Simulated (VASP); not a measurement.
# Band-edge properties of TiS2, part 2 of 3

The runs below take TiS2 at its given cell and follow the band edges through several levels. The start is a cell from a database of measured crystal structures.

VASP 6.6.1, plane waves and PAW; the level of theory is named at each step.

Still holding for the runs below: This run has no spin polarisation, although Ti can carry a moment.

So far. Step 3 (Bands on a dense mesh): Of the bands kept, 3 cross the Fermi level on this path.

The database entry behind the starting cell is an old determination (1949), so it need not match the best structure at ambient conditions.

**4. Bands with spin-orbit coupling**

This step: PBE, spin-orbit coupling, no spin polarisation; plane waves and PAW (Ti_sv, S) (VASP 6.6.1).

Spin-orbit coupling can split and shift the band edges, more so for heavy elements, so the bands are solved again with spinors.

Input file INCAR:

```
SYSTEM = TiS2
PREC = Accurate
ENCUT = 400
EDIFF = 1E-06
NELM = 100
ISMEAR = 0
SIGMA = 0.02
LREAL = .FALSE.
ALGO = Normal
GGA = PE
LNONCOLLINEAR = .TRUE.
MAGMOM = 0 0 0 0 0 0 0 0 0
NBANDS = 36
GGA_COMPAT = .FALSE.
LASPH = .TRUE.
LSORBIT = .TRUE.
LMAXMIX = 4
LORBIT = 11
LWAVE = .FALSE.
LCHARG = .FALSE.
KPAR = 4
ISIF = 2
```

Input file POSCAR:

```
TiS2
1.0
    3.4120001400      0.0000000000      0.0000000000
   -1.7060000700      2.9548787990      0.0000000000
    0.0000000000      0.0000000000      5.6950000000
Ti S
1 2
Direct
    0.0000000000      0.0000000000      0.0000000000
    0.3333333330      0.6666666670      0.2482062138
    0.6666666670      0.3333333330      0.7517937862
```

Input file KPOINTS:

```
Automatic mesh
0
Gamma
10 10 6
0 0 0
```

Input file KPOINTS_OPT:

```
Line mode
16
Line-mode
Reciprocal
  0.00000000   0.00000000   0.00000000 GAMMA
  0.50000000   0.00000000   0.00000000 M

  0.50000000   0.00000000   0.00000000 M
  0.33333333   0.33333333   0.00000000 K

  0.33333333   0.33333333   0.00000000 K
  0.00000000   0.00000000   0.00000000 GAMMA

  0.00000000   0.00000000   0.00000000 GAMMA
  0.00000000   0.00000000   0.50000000 A

  0.00000000   0.00000000   0.50000000 A
  0.50000000   0.00000000   0.50000000 L

  0.50000000   0.00000000   0.50000000 L
  0.33333333   0.33333333   0.50000000 H

  0.33333333   0.33333333   0.50000000 H
  0.00000000   0.00000000   0.50000000 A

  0.50000000   0.00000000   0.50000000 L
  0.50000000   0.00000000   0.00000000 M

  0.33333333   0.33333333   0.00000000 K
  0.33333333   0.33333333   0.50000000 H
```

The projector-augmented-wave data sets are Ti_sv and S (PBE family, release 64).

The run is started by

```console
$ mpirun -np 4 vasp_ncl
```

Log:

```text
[... set-up lines as in an earlier step ...]
 entering main loop
       N       E                     dE             d eps       ncg     rms          rms(c)
DAV:   1     0.231240336653E+03    0.23124E+03   -0.95414E+03  5200   0.114E+03
DAV:   2     0.606695522122E+01   -0.22517E+03   -0.21246E+03  5536   0.350E+02
DAV:   3    -0.217795766002E+02   -0.27847E+02   -0.26883E+02  7812   0.119E+02
DAV:   4    -0.236579171322E+02   -0.18783E+01   -0.18722E+01  7452   0.268E+01
DAV:   5    -0.237533053619E+02   -0.95388E-01   -0.95370E-01  7312   0.469E+00    0.148E+01
DAV:   6    -0.209470416312E+02    0.28063E+01   -0.92639E+00  6724   0.467E+01    0.104E+01
DAV:   7    -0.202418375499E+02    0.70520E+00   -0.49243E+00  6300   0.323E+01    0.626E+00
DAV:   8    -0.199415596025E+02    0.30028E+00   -0.68446E-01  5980   0.131E+01    0.232E+00
DAV:   9    -0.199435294078E+02   -0.19698E-02   -0.14698E-01  6560   0.269E+00    0.135E+00
DAV:  10    -0.199331050467E+02    0.10424E-01   -0.30157E-02  6592   0.266E+00    0.616E-01
DAV:  11    -0.199322059512E+02    0.89910E-03   -0.55094E-03  6532   0.111E+00    0.256E-01
DAV:  12    -0.199317781671E+02    0.42778E-03   -0.64246E-04  6128   0.298E-01    0.113E-01
DAV:  13    -0.199317373695E+02    0.40798E-04   -0.15322E-04  6816   0.918E-02    0.655E-02
DAV:  14    -0.199317375869E+02   -0.21735E-06   -0.46610E-05  6276   0.433E-02    0.347E-02
DAV:  15    -0.199317421458E+02   -0.45589E-05   -0.51683E-06  5872   0.198E-02    0.338E-02
DAV:  16    -0.199317380503E+02    0.40955E-05   -0.79397E-06  5840   0.386E-02    0.883E-03
DAV:  17    -0.199317375832E+02    0.46715E-06   -0.24600E-06  5588   0.128E-02
   1 F= -.19931738E+02 E0= -.19931698E+02  d E =-.794622E-04  mag=    -0.0000    -0.0000    -0.0000
 Start KPOINTS_OPT (optional k-point list driver)
k-point batch [1-72\144]
       N       E                     dE             ncg
DAV:   1    -0.145320393010E+04   -0.27683E+05     5208
DAV:   2    -0.174005114084E+05   -0.15947E+05     5692
DAV:   3    -0.192129969622E+05   -0.18125E+04     7524
DAV:   4    -0.193710484061E+05   -0.15805E+03     7256
DAV:   5    -0.193788795167E+05   -0.78311E+01     7124
DAV:   6    -0.193789808787E+05   -0.10136E+00     7096
DAV:   7    -0.193789838715E+05   -0.29928E-02     7396
DAV:   8    -0.193789839139E+05   -0.42438E-04     7008
DAV:   9    -0.193789839147E+05   -0.79383E-06     4076
k-point batch [73-144\144]
       N       E                     dE             ncg
DAV:   1    -0.226110728101E+04   -0.52995E+05     5208
DAV:   2    -0.177264888446E+05   -0.15465E+05     5588
DAV:   3    -0.195355709563E+05   -0.18091E+04     7420
DAV:   4    -0.196836644914E+05   -0.14809E+03     7508
DAV:   5    -0.196914560048E+05   -0.77915E+01     7104
DAV:   6    -0.196915868718E+05   -0.13087E+00     7096
DAV:   7    -0.196915913637E+05   -0.44918E-02     7368
DAV:   8    -0.196915914266E+05   -0.62938E-04     7036
DAV:   9    -0.196915914280E+05   -0.13691E-05     3964
DAV:  10    -0.196915914282E+05   -0.20999E-06     3488
```

Elapsed: 61 s, on 4 MPI ranks of Intel Xeon Platinum 8559C (Emerald Rapids), shared host; peak memory 1.7 GiB; 3.9 min of CPU time.

From OUTCAR (step 4):

```text
The static configuration has the point symmetry D_3d.

 Found     72 irreducible k-points:

   k-points           NKPTS =     72   k-points in BZ     NKDIM =     72   number of bands    NBANDS=     36

   NELECT =      24.0000    total number of electrons

 E-fermi :   5.4555

 k-point     1 :       0.0000    0.0000    0.0000
  band No.  band energies     occupation
    ...
     16       2.6027      1.00000
     17       2.6284      1.00000
     18       2.6284      1.00000
     19       5.3625      1.00000
     20       5.3625      1.00000
     21       5.4816      0.03235
     22       5.4816      0.03235
     23       5.5267      0.00000
     24       5.5267      0.00000
     25       5.9021      0.00000
    ...

 k-point     2 :       0.1000    0.0000    0.0000
  band No.  band energies     occupation
    ...
     20       4.5685      1.00000
     21       4.9739      1.00000
     22       4.9739      1.00000
     23       5.3852      1.00000
     24       5.3852      1.00000
     25       6.0624      0.00000
     26       6.0624      0.00000
     27       6.3709      0.00000
     28       6.3709      0.00000
     29       6.5606      0.00000
    ...

  Total        0.1295435      0.1295435      0.6496142      0.0000000      0.0000000      0.0000000
  in kB        3.6147961      3.6147961     18.1269056      0.0000000      0.0000000      0.0000000
  external PRESSURE =       8.4521659 kB  Pullay stress =       0.0000000 kB

 POSITION                                       TOTAL-FORCE (eV/Angst)
 -----------------------------------------------------------------------------------
      0.00000      0.00000      0.00000        -0.000000      0.000000      0.000000
     -0.00000      1.96992      1.41353        -0.000000      0.000000      0.001149
      1.70600      0.98496      4.28147         0.000000     -0.000000     -0.001149
 -----------------------------------------------------------------------------------
    total drift:                                0.000000     -0.000000     -0.000000

  FREE ENERGIE OF THE ION-ELECTRON SYSTEM (eV)
  ---------------------------------------------------
  free  energy   TOTEN  =       -19.9317375832 eV

  energy  without entropy=      -19.9316581210  energy(sigma->0) =      -19.93169785

 Spin-Orbit-Coupling matrix elements
 Ion:    1  E_soc:     -0.0108128
 Ion:    2  E_soc:     -0.0022280
 Ion:    3  E_soc:     -0.0022280

 magnetization (x)
# of ion       s       p       d       tot
------------------------------------------
    1        0.000   0.000   0.000   0.000
    2       -0.000  -0.000   0.000  -0.000
    3       -0.000  -0.000   0.000  -0.000
--------------------------------------------------
tot         -0.000  -0.000   0.000  -0.000

 magnetization (y)
# of ion       s       p       d       tot
------------------------------------------
    1        0.000   0.000   0.000   0.000
    2        0.000   0.000   0.000   0.000
    3       -0.000  -0.000   0.000  -0.000
--------------------------------------------------
tot          0.000  -0.000   0.000  -0.000

 magnetization (z)
# of ion       s       p       d       tot
------------------------------------------
    1        0.000  -0.000   0.000   0.000
    2        0.000   0.000   0.000   0.000
    3        0.000   0.000   0.000   0.000
--------------------------------------------------
tot          0.000  -0.000   0.000   0.000

[... 8 parts as in an earlier step ...]

[... 5 further parts left out ...]
```

This step gave:

* electronic steps: 17
* bands: 36
* irreducible k points: 72
* Fermi energy: 5.455 eV
* pressure: 0.8452 GPa

The spin moment in the PAW sphere vanishes on all atoms.

On-site spin-orbit energy by atom:

```
atom  on-site spin-orbit energy (eV)
 Ti1                         -0.0108
  S2                         -0.0022
  S3                         -0.0022
```

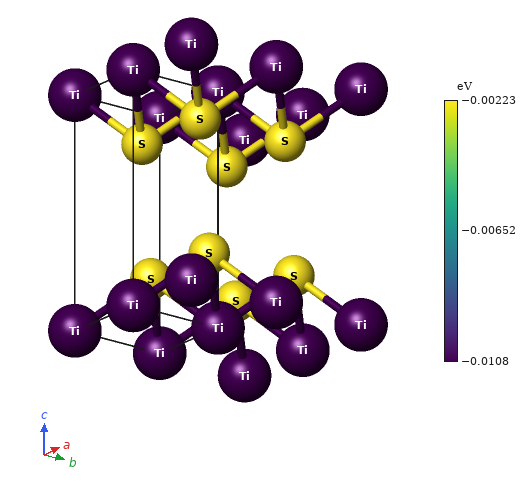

Atoms coloured by on-site spin-orbit energy. Bonds to atoms that aren't drawn are left out. 2×2×1 cells are drawn. Some periodic images of atoms are drawn too.

The electronic bands at the labelled points (eV, zero at the Fermi level; # counts the bands kept):

```
    point     #7     #8     #9    #10    #11    #12    #13    #14
        Γ  -0.09  -0.09   0.03   0.03   0.07   0.07   0.45   0.45
        M  -2.68  -2.68  -2.66  -2.66  -1.62  -1.62   0.19   0.19
        K  -2.67  -2.67  -2.67  -2.67  -2.36  -2.36   1.10   1.10
        Γ  -0.09  -0.09   0.03   0.03   0.07   0.07   0.45   0.45
        A  -2.43  -2.43  -0.17  -0.17  -0.10  -0.10   0.43   0.43
        L  -2.82  -2.82  -1.34  -1.34  -1.27  -1.27  -0.07  -0.07
        H  -3.03  -3.03  -2.24  -2.24  -2.23  -2.23   1.12   1.12
        A  -2.43  -2.43  -0.17  -0.17  -0.10  -0.10   0.43   0.43
jump to L  -2.82  -2.82  -1.34  -1.34  -1.27  -1.27  -0.07  -0.07
        M  -2.68  -2.68  -2.66  -2.66  -1.62  -1.62   0.19   0.19
jump to K  -2.67  -2.67  -2.67  -2.67  -2.36  -2.36   1.10   1.10
        H  -3.03  -3.03  -2.24  -2.24  -2.23  -2.23   1.12   1.12
```

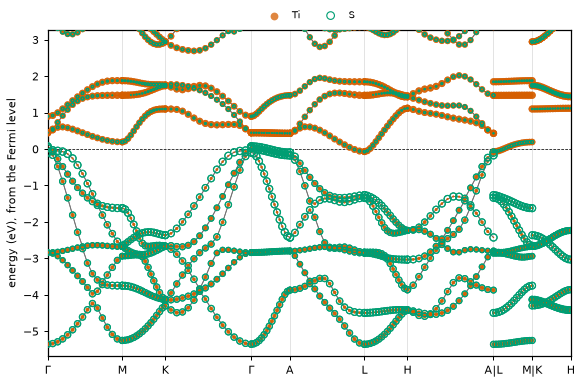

Electronic bands along the path; dots are coloured as in the legend, and their area grows with the weight.

**5. Orbitals for bands with HSE06**

This step: PBE, no spin polarisation; plane waves and PAW (Ti_sv, S) (VASP 6.6.1).

The hybrid starts from PBE orbitals, which saves many expensive cycles.

Input file INCAR:

```
SYSTEM = TiS2
PREC = Accurate
ENCUT = 400
EDIFF = 1E-05
NELM = 100
ISMEAR = 0
SIGMA = 0.02
LREAL = .FALSE.
ALGO = Normal
GGA = PE
NBANDS = 18
LASPH = .TRUE.
LORBIT = 11
LWAVE = .TRUE.
LCHARG = .FALSE.
KPAR = 4
```

POSCAR is that of step 4.

Input file KPOINTS:

```
Automatic mesh
0
Gamma
6 6 4
0 0 0
```

The run is started by

```console
$ mpirun -np 4 vasp_std
```

Log:

```text
[... set-up lines as in an earlier step ...]
 entering main loop
       N       E                     dE             d eps       ncg     rms          rms(c)
DAV:   1     0.187431785686E+03    0.18743E+03   -0.10222E+04   864   0.112E+03
DAV:   2    -0.464549404733E+01   -0.19208E+03   -0.18715E+03   944   0.320E+02
DAV:   3    -0.230793673158E+02   -0.18434E+02   -0.17879E+02  1188   0.954E+01
DAV:   4    -0.237184143828E+02   -0.63905E+00   -0.63821E+00  1142   0.171E+01
DAV:   5    -0.237440306759E+02   -0.25616E-01   -0.25610E-01  1304   0.312E+00    0.145E+01
DAV:   6    -0.210069162085E+02    0.27371E+01   -0.29985E+01  1078   0.466E+01    0.109E+01
DAV:   7    -0.202024222776E+02    0.80449E+00   -0.17051E+01  1092   0.305E+01    0.602E+00
DAV:   8    -0.199748196337E+02    0.22760E+00   -0.30466E+00  1024   0.146E+01    0.302E+00
DAV:   9    -0.198993984582E+02    0.75421E-01   -0.52003E-01  1082   0.588E+00    0.561E-01
DAV:  10    -0.199007687259E+02   -0.13703E-02   -0.16931E-02  1016   0.101E+00    0.419E-01
DAV:  11    -0.199021259006E+02   -0.13572E-02   -0.46323E-03  1170   0.386E-01    0.289E-01
DAV:  12    -0.199004509792E+02    0.16749E-02   -0.85187E-03  1272   0.637E-01    0.693E-02
DAV:  13    -0.199004968191E+02   -0.45840E-04   -0.19067E-04   930   0.981E-02    0.516E-02
DAV:  14    -0.199004863275E+02    0.10492E-04   -0.29677E-05   866   0.328E-02    0.169E-02
DAV:  15    -0.199004845044E+02    0.18231E-05   -0.36091E-06   518   0.131E-02
   1 F= -.19900485E+02 E0= -.19900342E+02  d E =-.284901E-03
 writing wavefunctions
```

It took 4.4 s on 4 MPI ranks; peak memory 0.6 GiB.

OUTCAR, selected parts (step 5):

```text
   k-points           NKPTS =     24   k-points in BZ     NKDIM =     24   number of bands    NBANDS=     18

   NELECT =      24.0000    total number of electrons

 E-fermi :   5.4130

 k-point     1 :       0.0000    0.0000    0.0000
  band No.  band energies     occupation
    ...
      6      -6.6415      2.00000
      7       0.1023      2.00000
      8       2.6140      2.00000
      9       2.6140      2.00000
     10       5.3954      1.78692
     11       5.4884      0.00000
     12       5.4884      0.00000
     13       5.9000      0.00000
     14       5.9000      0.00000
     15       6.3462      0.00000
    ...

  Total        0.1746405      0.1746405      0.7321753      0.0000000      0.0000000      0.0000000
  in kB        4.8731864      4.8731864     20.4306988      0.0000000      0.0000000      0.0000000
  external PRESSURE =      10.0590239 kB  Pullay stress =       0.0000000 kB

 POSITION                                       TOTAL-FORCE (eV/Angst)
 -----------------------------------------------------------------------------------
      0.00000      0.00000      0.00000         0.000000      0.000000      0.000000
     -0.00000      1.96992      1.41353         0.000000     -0.000000      0.014508
      1.70600      0.98496      4.28147        -0.000000      0.000000     -0.014508
 -----------------------------------------------------------------------------------
    total drift:                                0.000000     -0.000000     -0.000000

  FREE ENERGIE OF THE ION-ELECTRON SYSTEM (eV)
  ---------------------------------------------------
  free  energy   TOTEN  =       -19.9004845044 eV

  energy  without entropy=      -19.9001996034  energy(sigma->0) =      -19.90034205

[... 6 parts as in an earlier step ...]

[... 10 further parts left out ...]
```

The k-mesh is coarse for a metal.

This step gave:

```
electronic steps        : 15
bands                   : 18
irreducible k points    : 24
free energy (TOTEN)     : -19.90 eV
energy at zero smearing : -19.90 eV
Fermi energy            : 5.413 eV
pressure                : 1.006 GPa
```

The run ends at a pressure of 1.01 GPa, with forces up to 0.015 eV/Å.

[end of part 2 of 3]

[Lines on the potential files, build, host, timing and source positions are cut from VASP's logs without a mark.]

[Logs are printed without paths, hosts, clocks, repeated set-up lines and the standing remarks that a program may print on its own settings, such as how far it seeks lower states.]

[Hosts, paths, dates, database ids (printed as entryN), source tags and the programs' standing remarks are cut or masked in the printed files.]

[In band tables of VASP the shares of atoms and orbitals are scaled to a sum of 1 inside the atoms' spheres.]
